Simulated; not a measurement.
**Run report: C$_{3}$H$_{12}$AlNO, single-point calculation**

System: C$_{3}$H$_{12}$AlNO, multiplicity 5, SMILES C[O][Al-]([CH3])([CH3])[NH3+].
Method: UKS BHLYP-d3bjatm/STO-3G.

Some settings of this run were made unusual or wrong on purpose. The geometry comes from this level: PBE0-D4/def2-TZVP.

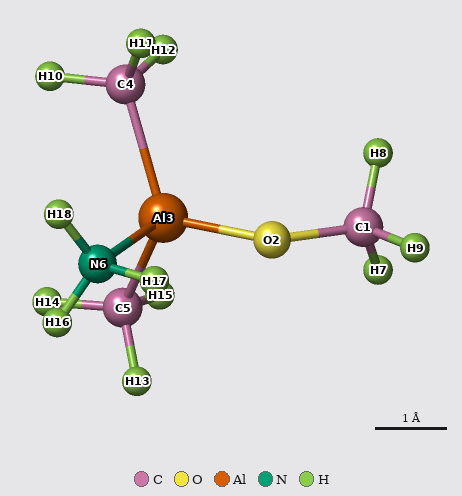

The input geometry (ball-and-stick view, seen at a tilt; atoms are numbered from 1 in the order of the input). Sticks mark near contacts. Bond lengths as drawn: Al–C 1.97 Å, Al–N 2.05 Å, Al–O 1.74 Å, C–H 1.10 Å, C–O 1.39 Å and H–N 1.01 to 1.02 Å.

## Input
```yaml
crystal:
  periodic: [false, false, false]
  atoms:
    - {symbol: C, position_ang: [-0.560782, -2.151856, -1.286360]}
    - {symbol: O, position_ang: [-0.524040, -1.340784, -0.159380]}
    - {symbol: Al, position_ang: [0.093972, 0.274294, 0.060929]}
    - {symbol: C, position_ang: [2.054810, 0.469102, 0.099975]}
    - {symbol: C, position_ang: [-0.990651, 1.743028, -0.681151]}
    - {symbol: N, position_ang: [-0.451583, 0.183270, 2.032703]}
    - {symbol: H, position_ang: [-1.157431, -1.711724, -2.099247]}
    - {symbol: H, position_ang: [0.442769, -2.355400, -1.688899]}
    - {symbol: H, position_ang: [-1.013137, -3.120908, -1.042070]}
    - {symbol: H, position_ang: [2.372542, 1.434177, 0.511402]}
    - {symbol: H, position_ang: [2.547285, -0.316130, 0.684597]}
    - {symbol: H, position_ang: [2.479037, 0.413980, -0.908893]}
    - {symbol: H, position_ang: [-2.063389, 1.611002, -0.500310]}
    - {symbol: H, position_ang: [-0.706320, 2.720964, -0.275640]}
    - {symbol: H, position_ang: [-0.868154, 1.816866, -1.767585]}
    - {symbol: H, position_ang: [-1.157104, 0.856426, 2.308895]}
    - {symbol: H, position_ang: [-0.854863, -0.750166, 2.074484]}
    - {symbol: H, position_ang: [0.319537, 0.235162, 2.688351]}
basis:
  gaussian: {orbitals: STO-3G, fitting: {mean_field: def2-universal-jkfit}}
magnetization: {spin_polarized: true, initial_magnetization: 4}
hamiltonian: {xc: {name: BHLYP}, dispersion: d3bjatm}
```

Machine: 4 threads of Arm Neoverse V2, 23 GiB of memory available, shared host.

Command:
```bash
dft run in.yaml --threads 4 --pin off --events-out ev --progress --plain --max-ram 11315MiB
```

## Log
```
Functional definition: BHLYP
  name "BHLYP"
  cite "Becke, J. Chem. Phys. 98, 1372 (1993) doi:10.1063/1.464304"
  cite "Becke, Phys. Rev. A 38, 3098 (1988) doi:10.1103/PhysRevA.38.3098"
  cite "Lee, Yang & Parr, Phys. Rev. B 37, 785 (1988) doi:10.1103/PhysRevB.37.785"
  parameter a = 0.5
  exchange = (1 - a)*b88_x + a*exact_x
  correlation = lyp_c
723 factors; integrals over basis functions are off by at most 7.0e-3 eV
mean field evaluation 1: about -13249.5805 eV, gradient 1.6e1 eV
mean field evaluation 2: about -13241.2423 eV, gradient 3.6e1 eV
mean field evaluation 4: about -13252.5586 eV, gradient 2.4e0 eV
mean field evaluation 8: about -13253.0977 eV, gradient 1.8e-1 eV
mean field evaluation 16: about -13253.1021 eV, gradient 3.3e-2 eV
mean field evaluation 32: about -13253.3977 eV, gradient 5.8e-1 eV
mean field -13253.42730419 eV, -487.0544699332 hartree, gradient 7.9e-6 eV, S^2 6.011472; 6 other end points of the search recorded, 0 dependent functions left out
reference -13253.42747429 eV, -487.0544761845 hartree; 31, 27 occupied and 15, 19 virtual orbitals, 723 factors
Total energy: -13253.90847824 eV, -487.0721527535 hartree
```

## Outcome

| quantity | value |
| --- | --- |
| outcome | converged |
| total energy | −13253.9085 eV |
| mean-field energy | −13253.4275 eV |
| dispersion energy | −0.4810 eV |
| ⟨S²⟩ | 6.011 |
| SCF solution under orbital rotations | stable |
| wall time | 2.5 s (CPU time 9.2 s) |
| peak memory | 0.78 GiB |

## What went wrong

The input was spoiled on purpose: spin. The run converged all the same; its numbers are those of the faulty input and shouldn't be used.
